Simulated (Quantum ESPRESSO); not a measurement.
# Angle-resolved view of the (100) face of fcc Al (6-atom slab), part 2 of 7

How far below the vacuum do the levels of the (100) face of fcc Al (6-atom slab) lie, and where along the normal do they sit?

What experiments report for this system:
- Work function, clean Al(100): 4.41 eV (quoted literature experimental value). Quoted in “Microstructure, Corrosion and Mechanical Properties of TiC Particles/Al-5Mg Composite Fillers for Tungsten Arc Welding of 5083 Aluminum Alloy”, 2019, pmc:6766326.
- Band energy, surface-state band bottom at Gamma-bar, energy below Fermi level: 2.76 eV (angle-resolved UPS (He I); sputtered and annealed clean single-crystal surface; Band bottom from a parabolic fit to the photoemission dispersion; Table II credits the experimental values to ref. 10). Quoted in “Theoretical analysis of the electronic structure of the stable and metastable c(2x2) phases of Na on Al(001): Comparison with angle-resolved ultra-violet photoemission spectra”, 1998, arxiv:cond-mat/9808012.

Quantum ESPRESSO 7.5; DFT, PBEsol, plane waves, ultrasoft GBRV pseudopotentials, scalar-relativistic.

So far. Step 2 (Projected DOS and spectra): At the Fermi level the DOS is 0.45 states/eV a cell, and on the broadened curves Al 3p holds 59 % of the total there.

### 3. Relaxation

System of this step: Al. The cell holds 6 atoms: 6 Al. Its edges and angles: a = 2.864 Å, b = 4.050 Å, c = 24.124 Å, α = 90.0°, β = 90.0°, γ = 135.0°. It derives from Al. How the cell was made: stoichiometric; both faces alike. Regions: L1, 1 atom (1 Al); L2, 1 atom (1 Al); L3, 1 atom (1 Al); mid, 1 atom (1 Al); rest, 2 atoms (2 Al). Vacuum lies along c.

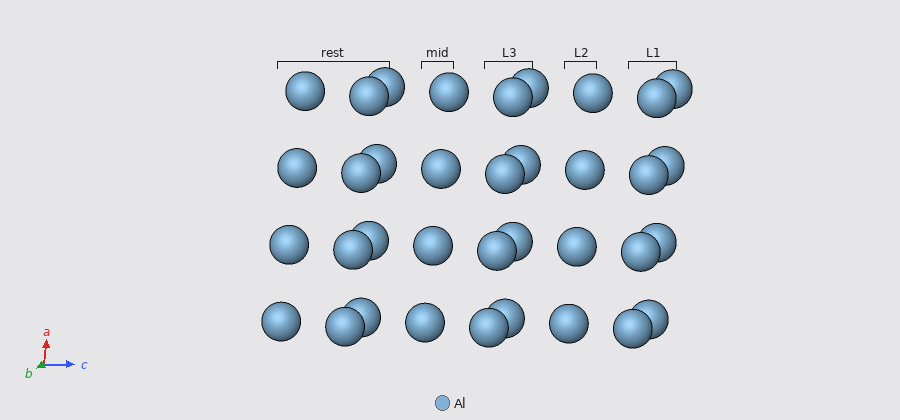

The cell of this step (aluminium light blue). 3×1×1 cells are drawn. Some periodic images of atoms are drawn too.

Levels and vacuum steps follow bond lengths, so the atoms are relaxed first. 2 atoms are held to stand for the bulk.

relax.in

```
&control
  calculation = 'relax'
  prefix = 'pes'
  outdir = './tmp'
  pseudo_dir = './pp'
  tprnfor = .true.
  nstep = 45
  forc_conv_thr = 0.00117
/
&system
  ibrav = 0
  nat = 6
  ntyp = 1
  ecutwfc = 40.0
  ecutrho = 200.0
  occupations = 'smearing'
  nbnd = 17
  smearing = 'fd'
  degauss = 0.00367
/
&electrons
  conv_thr = 6e-09
  mixing_beta = 0.3
  electron_maxstep = 120
  mixing_mode = 'local-TF'
/
&ions
/
ATOMIC_SPECIES
Al 26.9815 al_pbesol_v1.uspp.F.UPF
CELL_PARAMETERS angstrom
 2.863506692 0.000000000 0.000000000
 -2.863506692 2.863506692 0.000000000
 0.000000000 0.000000000 24.124025000
ATOMIC_POSITIONS crystal
Al 1.000000000 1.000000000 0.709832833
Al 1.000000000 0.500000000 0.625899700
Al 1.000000000 1.000000000 0.541966567 0 0 0
Al 1.000000000 0.500000000 0.458033433 0 0 0
Al 1.000000000 1.000000000 0.374100300
Al 1.000000000 0.500000000 0.290167167
K_POINTS automatic
14 14 1 0 0 0
```

Command:

```bash
OMP_NUM_THREADS=1 mpirun -n 8 pw.x -nk 8 -in relax.in > relax.out
```

Log:

```text
[banner, memory and clock lines left out]
Program PWSCF v.7.5 starts

          URL

     Message from routine setup:
     using ibrav=0 with symmetry is DISCOURAGED, use correct ibrav instead

     G-vector sticks info

     bravais-lattice index     =            0
     lattice parameter (alat)  =       5.4112  a.u.
     unit-cell volume          =    1334.8817 (a.u.)^3
     number of atoms/cell      =            6
     number of atomic types    =            1
     number of electrons       =        18.00
     number of Kohn-Sham states=           17
     kinetic-energy cutoff     =      40.0000  Ry
     charge density cutoff     =     200.0000  Ry
     scf convergence threshold =      6.0E-09
     mixing beta               =       0.3000
     number of iterations used =            8  local-TF  mixing
     energy convergence thresh.=      1.0E-04
     force convergence thresh. =      1.2E-03
     Exchange-correlation= SLA  PW   PSX  PSC
                           (   1   4  10   8   0   0   0)
     nstep                     =           45

     celldm(1)=   5.411243  celldm(2)=   0.000000  celldm(3)=   0.000000
     celldm(4)=   0.000000  celldm(5)=   0.000000  celldm(6)=   0.000000

     crystal axes: (cart. coord. in units of alat)
               a(1) = (   1.000000   0.000000   0.000000 )
               a(2) = (  -1.000000   1.000000   0.000000 )
               a(3) = (   0.000000   0.000000   8.424644 )

     reciprocal axes: (cart. coord. in units 2 pi/alat)
               b(1) = (  1.000000  1.000000 -0.000000 )
               b(2) = (  0.000000  1.000000  0.000000 )
               b(3) = (  0.000000 -0.000000  0.118699 )

     PseudoPot. # 1 for Al read from file:
     ./pp/al_pbesol_v1.uspp.F.UPF
     Pseudo is Ultrasoft + core correction, Zval =  3.0
     Generated by new atomic code, or converted to UPF format
     Using radial grid of  893 points,  3 beta functions with:
                l(1) =   0
                l(2) =   1
                l(3) =   2
     Q(r) pseudized with  8 coefficients,  rinner =    0.900   0.900   0.900
                                                       0.900   0.900

     atomic species   valence    mass     pseudopotential
     Al                3.00    26.98150     Al( 1.00)

     16 Sym. Ops., with inversion, found ( 8 have fractional translation)

   Cartesian axes

     site n.     atom                  positions (alat units)
         1        Al     tau(   1) = (   0.0000000   1.0000000   5.9800890  )
         2        Al     tau(   2) = (   0.5000000   0.5000000   5.2729823  )
         3        Al     tau(   3) = (   0.0000000   1.0000000   4.5658755  )
         4        Al     tau(   4) = (   0.5000000   0.5000000   3.8587687  )
         5        Al     tau(   5) = (   0.0000000   1.0000000   3.1516619  )
         6        Al     tau(   6) = (   0.5000000   0.5000000   2.4445551  )

     number of k points=    36  Fermi-Dirac smearing, width (Ry)=  0.0037
                       cart. coord. in units 2pi/alat
        k(    1) = (   0.0000000   0.0000000   0.0000000), wk =   0.0102041
        k(    2) = (   0.0000000   0.0714286   0.0000000), wk =   0.0408163
        k(    3) = (   0.0000000   0.1428571   0.0000000), wk =   0.0408163
        k(    4) = (   0.0000000   0.2142857   0.0000000), wk =   0.0408163
        k(    5) = (   0.0000000   0.2857143   0.0000000), wk =   0.0408163
        k(    6) = (   0.0000000   0.3571429   0.0000000), wk =   0.0408163
        k(    7) = (   0.0000000   0.4285714   0.0000000), wk =   0.0408163
        k(    8) = (   0.0000000  -0.5000000   0.0000000), wk =   0.0204082
        k(    9) = (   0.0714286   0.0714286   0.0000000), wk =   0.0408163
        k(   10) = (   0.0714286   0.1428571   0.0000000), wk =   0.0816327
        k(   11) = (   0.0714286   0.2142857   0.0000000), wk =   0.0816327
        k(   12) = (   0.0714286   0.2857143   0.0000000), wk =   0.0816327
        k(   13) = (   0.0714286   0.3571429   0.0000000), wk =   0.0816327
        k(   14) = (   0.0714286   0.4285714   0.0000000), wk =   0.0816327
        k(   15) = (   0.0714286   0.5000000   0.0000000), wk =   0.0408163
        k(   16) = (   0.1428571   0.1428571   0.0000000), wk =   0.0408163
[...]
k(   29) = (   0.2857143   0.4285714   0.0000000), wk =   0.0816327
        k(   30) = (   0.2857143   0.5000000   0.0000000), wk =   0.0408163
        k(   31) = (   0.3571429   0.3571429   0.0000000), wk =   0.0408163
        k(   32) = (   0.3571429   0.4285714   0.0000000), wk =   0.0816327
        k(   33) = (   0.3571429   0.5000000   0.0000000), wk =   0.0408163
        k(   34) = (   0.4285714   0.4285714   0.0000000), wk =   0.0408163
        k(   35) = (   0.4285714   0.5000000   0.0000000), wk =   0.0408163
        k(   36) = (  -0.5000000  -0.5000000   0.0000000), wk =   0.0102041

     Dense  grid:    63733 G-vectors     FFT dimensions: (  25,  36, 216)

     Smooth grid:    45595 G-vectors     FFT dimensions: (  24,  32, 192)

     Initial potential from superposition of free atoms

     starting charge      17.9859, renormalised to      18.0000

     negative rho (up, down):  1.094E-04 0.000E+00
     Starting wfcs are   24 randomized atomic wfcs

     per-process dynamical memory:    50.0 Mb

     Self-consistent Calculation

     iteration #  1     ecut=    40.00 Ry     beta= 0.30
     Davidson diagonalization with overlap
     ethr =  1.00E-02,  avg # of iterations =  3.6

     negative rho (up, down):  4.099E-06 0.000E+00

     total energy              =     -39.93119107 Ry
     estimated scf accuracy    <       0.56541173 Ry

     iteration #  2     ecut=    40.00 Ry     beta= 0.30
     Davidson diagonalization with overlap
     ethr =  3.14E-03,  avg # of iterations =  1.0

     total energy              =     -39.88505626 Ry
     estimated scf accuracy    <       0.34272243 Ry

     iteration #  3     ecut=    40.00 Ry     beta= 0.30
     Davidson diagonalization with overlap
     ethr =  1.90E-03,  avg # of iterations =  1.2

     total energy              =     -39.90413761 Ry
     estimated scf accuracy    <       0.01209237 Ry

     iteration #  4     ecut=    40.00 Ry     beta= 0.30
     Davidson diagonalization with overlap
     ethr =  6.72E-05,  avg # of iterations =  7.4

     negative rho (up, down):  2.981E-04 0.000E+00

     total energy              =     -39.90257106 Ry
     estimated scf accuracy    <       0.01350659 Ry

     iteration #  5     ecut=    40.00 Ry     beta= 0.30
     Davidson diagonalization with overlap
     ethr =  6.72E-05,  avg # of iterations =  2.2

[...]
convergence has been achieved in   9 iterations

[...]
Forces acting on atoms (cartesian axes, Ry/au):

[...]
atom    5 type  1   force =     0.00000000    0.00000000   -0.00042164
     atom    6 type  1   force =     0.00000000    0.00000000    0.00148083

     Total force =     0.002177     Total SCF correction =     0.000001
     Energy error            =      1.0E-05 Ry
     Gradient error          =      1.5E-03 Ry/Bohr

     number of scf cycles    =   7
     number of bfgs steps    =   6

     energy             old  =     -39.9023138278 Ry
     energy             new  =     -39.9023240887 Ry

     CASE: energy            _new < energy            _old

     new trust radius        =       0.0041270436 bohr
     new conv_thr            =            6.0E-11 Ry

ATOMIC_POSITIONS (crystal)
Al               1.0000000000        1.0000000000        0.7095484004
Al               1.0000000000        0.5000000000        0.6249922206
Al               1.0000000000        1.0000000000        0.5419665670    0   0   0
Al               1.0000000000        0.5000000000        0.4580334330    0   0   0
Al               1.0000000000        1.0000000000        0.3750077794
Al               1.0000000000        0.5000000000        0.2904515996

     XML data file
     NEW-OLD atomic charge density approx. for the potential

[...]
per-process dynamical memory:    54.1 Mb

     Self-consistent Calculation

[...]
Threshold (ethr) on eigenvalues was too large:
     Diagonalizing with lowered threshold

[...]
total energy              =     -39.90233036 Ry
[...]
total energy              =     -39.90233036 Ry
     estimated scf accuracy    <          1.3E-09 Ry

     iteration #  6     ecut=    40.00 Ry     beta= 0.30
[...]
total energy              =     -39.90233037 Ry
     estimated scf accuracy    <          1.5E-09 Ry

     iteration #  7     ecut=    40.00 Ry     beta= 0.30
     Davidson diagonalization with overlap
     ethr =  7.19E-12,  avg # of iterations =  1.9

     negative rho (up, down):  1.443E-04 0.000E+00

     total energy              =     -39.90233036 Ry
     estimated scf accuracy    <          7.6E-10 Ry

     iteration #  8     ecut=    40.00 Ry     beta= 0.30
     Davidson diagonalization with overlap
     ethr =  4.21E-12,  avg # of iterations =  1.0

     negative rho (up, down):  1.446E-04 0.000E+00

     total energy              =     -39.90233036 Ry
     estimated scf accuracy    <          3.8E-10 Ry

     iteration #  9     ecut=    40.00 Ry     beta= 0.30
     Davidson diagonalization with overlap
     ethr =  2.12E-12,  avg # of iterations =  1.2

     negative rho (up, down):  1.449E-04 0.000E+00

     End of self-consistent calculation

[...]
k = 0.0000-0.5000 0.0000 (  5698 PWs)   bands (ev):

[...]
k = 0.2857 0.3571 0.0000 (  5689 PWs)   bands (ev):

[...]
k = 0.2857 0.4286 0.0000 (  5665 PWs)   bands (ev):

[...]
5.5528

          k = 0.2857 0.5000 0.0000 (  5678 PWs)   bands (ev):

[...]
5.2745

          k = 0.3571 0.3571 0.0000 (  5688 PWs)   bands (ev):

[...]
5.3586

          k = 0.3571 0.4286 0.0000 (  5665 PWs)   bands (ev):

[...]
4.5659

          k = 0.3571 0.5000 0.0000 (  5674 PWs)   bands (ev):

    -2.4533  -2.4533  -1.8121  -1.8121  -0.7228  -0.7228   0.6376   0.6376
     2.3659   2.3659   2.6370   2.6370   3.2898   3.2898   4.2986   4.2986
     4.5507

          k = 0.4286 0.4286 0.0000 (  5660 PWs)   bands (ev):

    -2.6286  -1.9853  -0.9059  -0.7411  -0.1177   0.4215   0.6555   0.9366
     1.2632   2.2230   2.2642   2.3425   2.4617   3.1469   3.7189   3.9796
     4.2397

          k = 0.4286 0.5000 0.0000 (  5648 PWs)   bands (ev):

    -1.5578  -1.5578  -0.9237  -0.9237   0.1488   0.1488   1.2291   1.2291
     1.5128   1.5128   1.8794   1.8794   3.0011   3.0011   3.2295   3.2295
     4.3456

          k =-0.5000-0.5000 0.0000 (  5624 PWs)   bands (ev):

    -0.9118  -0.9118  -0.2882  -0.2882   0.4291   0.4291   0.7663   0.7663
     1.0643   1.0643   2.0944   2.0944   2.2285   2.2285   3.5895   3.5895
     3.8109

     the Fermi energy is     1.8208 ev

!    total energy              =     -39.90233037 Ry
     estimated scf accuracy    <          2.4E-11 Ry
     smearing contrib. (-TS)   =      -0.00197028 Ry
     internal energy E=F+TS    =     -39.90036008 Ry

     The total energy is F=E-TS. E is the sum of the following terms:
     one-electron contribution =    -243.98815566 Ry
     hartree contribution      =     127.01888100 Ry
     xc contribution           =     -25.26876307 Ry
     ewald contribution        =     102.33767764 Ry

     convergence has been achieved in   9 iterations

     negative rho (up, down):  1.449E-04 0.000E+00

     Forces acting on atoms (cartesian axes, Ry/au):

     atom    1 type  1   force =     0.00000000    0.00000000   -0.00152312
     atom    2 type  1   force =     0.00000000   -0.00000000    0.00066023
     atom    3 type  1   force =     0.00000000   -0.00000000   -0.00335680
     atom    4 type  1   force =     0.00000000   -0.00000000    0.00335680
     atom    5 type  1   force =     0.00000000    0.00000000   -0.00066023
     atom    6 type  1   force =     0.00000000    0.00000000    0.00152312

     Total force =     0.002348     Total SCF correction =     0.000007
     Energy error            =      6.3E-06 Ry
     Gradient error          =      1.5E-03 Ry/Bohr

     number of scf cycles    =   8
     number of bfgs steps    =   7

     energy             old  =     -39.9023240887 Ry
     energy             new  =     -39.9023303653 Ry

     CASE: energy            _new < energy            _old

     new trust radius        =       0.0045397480 bohr
     new conv_thr            =            6.0E-11 Ry

ATOMIC_POSITIONS (crystal)
Al               1.0000000000        1.0000000000        0.7094488179
Al               1.0000000000        0.5000000000        0.6249140612
Al               1.0000000000        1.0000000000        0.5419665670    0   0   0
Al               1.0000000000        0.5000000000        0.4580334330    0   0   0
Al               1.0000000000        1.0000000000        0.3750859388
Al               1.0000000000        0.5000000000        0.2905511821

     XML data file
     NEW-OLD atomic charge density approx. for the potential

     negative rho (up, down):  1.440E-04 0.000E+00

     per-process dynamical memory:    54.1 Mb

     Self-consistent Calculation

     iteration #  1     ecut=    40.00 Ry     beta= 0.30
     Davidson diagonalization with overlap
     ethr =  1.00E-06,  avg # of iterations =  2.0

     Threshold (ethr) on eigenvalues was too large:
     Diagonalizing with lowered threshold

     Davidson diagonalization with overlap
     ethr =  4.98E-08,  avg # of iterations =  1.4

     negative rho (up, down):  1.436E-04 0.000E+00

     total energy              =     -39.90233911 Ry
     estimated scf accuracy    <       0.00000988 Ry

     iteration #  2     ecut=    40.00 Ry     beta= 0.30
     Davidson diagonalization with overlap
     ethr =  5.49E-08,  avg # of iterations =  1.0

     negative rho (up, down):  1.424E-04 0.000E+00

     total energy              =     -39.90233860 Ry
     estimated scf accuracy    <       0.00000492 Ry

     iteration #  3     ecut=    40.00 Ry     beta= 0.30
     Davidson diagonalization with overlap
     ethr =  2.73E-08,  avg # of iterations =  1.0

     negative rho (up, down):  1.425E-04 0.000E+00

     total energy              =     -39.90233887 Ry
     estimated scf accuracy    <       0.00000003 Ry

     iteration #  4     ecut=    40.00 Ry     beta= 0.30
     Davidson diagonalization with overlap
     ethr =  1.81E-10,  avg # of iterations =  1.8

     negative rho (up, down):  1.42
```

Wall time 2 min (8 MPI ranks of Arm Neoverse V2, shared host).

Relaxation path:

```tsv
step	energy less that of the first step (eV)	largest force (eV/Å)
1	0.0000	0.0715
2	-0.0002	0.0647
3	-0.0004	0.0573
4	-0.0007	0.0481
5	-0.0010	0.0564
6	-0.0013	0.0692
7	-0.0014	0.0812
8	-0.0015	0.0863
9	-0.0016	0.0906
10	-0.0018	0.0953
11	-0.0020	0.1008
12	-0.0023	0.1071
```

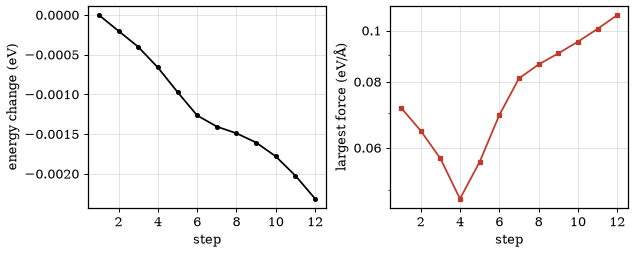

Energy and largest force along the relaxation.

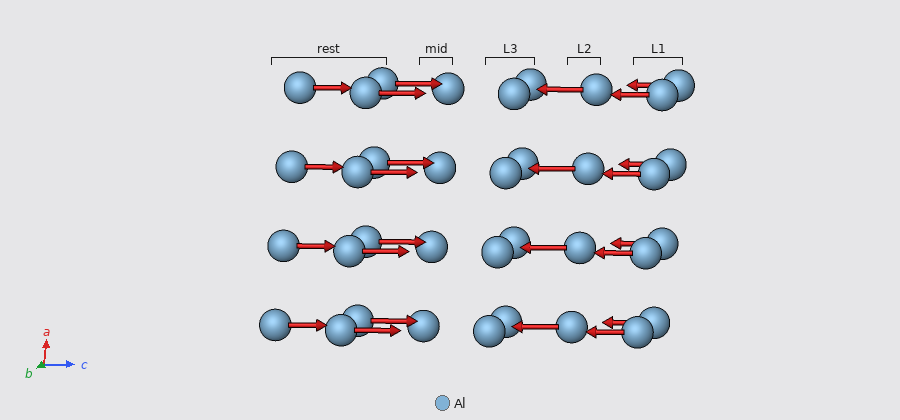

Displacements in the relaxation, exaggerated; the longest in the cell stands for 0.03 Å. 3×1×1 cells are drawn. Some periodic images of atoms are drawn too.

The atoms that moved most (Å):

```tsv
atom	dx	dy	dz	length
Al5	0.000	0.000	0.032	0.032
Al2	0.000	0.000	-0.032	0.032
Al6	0.000	0.000	0.026	0.026
Al1	0.000	0.000	-0.026	0.026
```

Final coordinates:

```xyz
6
Lattice="2.8635 0.0000 0.0000 -2.8635 2.8635 0.0000 0.0000 0.0000 24.1240" Properties=species:S:1:pos:R:3
Al    0.0000    2.8635   17.0976
Al    1.4318    1.4318   15.0675
Al    0.0000    2.8635   13.0744
Al    1.4318    1.4318   11.0496
Al    0.0000    2.8635    9.0566
Al    1.4318    1.4318    7.0264
```

Numbers from this step:

```
free energy  : -542.8997 eV
Fermi energy : 1.815 eV
```

The relaxation ends 0.4 meV an atom lower, with a reported largest force of 0.11 eV/Å.

[end of part 2 of 7]

[Logs are printed without paths, hosts, clocks, repeated set-up lines and the standing remarks that a program may print on its own settings, such as how far it seeks lower states.]

[Hosts, paths, dates, database ids (printed as entryN), source tags and the programs' standing remarks are cut or masked in the printed files.]

[Maps of the electrostatic potential energy from the unnamed code leave out the sawtooth potential of an applied field or a dipole correction, so their vacuum need not be flat; work functions include it.]
